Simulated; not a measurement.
# The crystal structure of Sn

Sn, tetragonal, space group I4₁/amd (No. 141); a = 5.776 Å and c = 3.138 Å. This is the relaxed structure, by LDA.

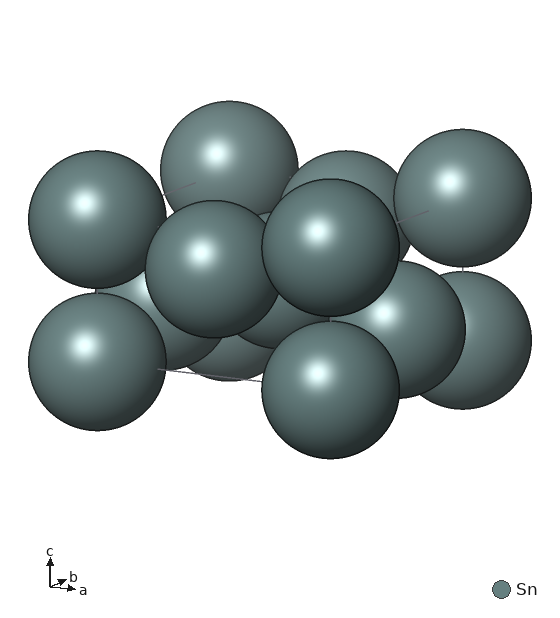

Balls are drawn so that nearest neighbours touch.

Around each Sn lie six Sn, four at 2.99 Å and two at 3.14 Å. Four more follow at 3.73 Å.

With 4 formula units in a cell of 104.7 Å³ the density is 7.53 g/cm³.

Cost of the run (cell relaxation, LDA, Sn, 2 atoms, k-mesh 18×18×18, cutoff 420 eV): 6 s of wall time on 8 threads of AMD EPYC 9R45 (Zen 5), shared host.
